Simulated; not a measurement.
# The crystal structure of Ca₂Sn

Ca₂Sn in the cubic space group Fm3̄m, with a = 7.470 Å. The picture shows the structure after relaxing cell and atoms with PBEsol.

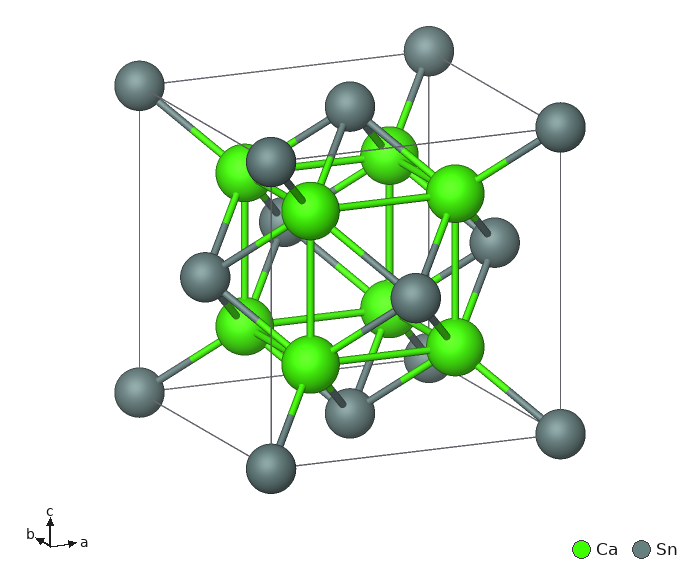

Thin lines mark the conventional cell.

Each Ca has six Ca and four Sn neighbours, four at 3.23 Å and six at 3.74 Å. Each Sn has eight Ca neighbours, 3.23 Å away, at the corners of a regular cube.

With 4 formula units in a cell of 416.9 Å³ the density is 3.17 g/cm³. Whether Ca₂Sn takes this structure at room conditions isn't tested here.

Measured cost: 1.2 s on 4 threads of Arm Neoverse V2, shared host (cell relaxation, PBEsol, Ca2Sn, 3 atoms, k-mesh 6×6×6, cutoff 420 eV).
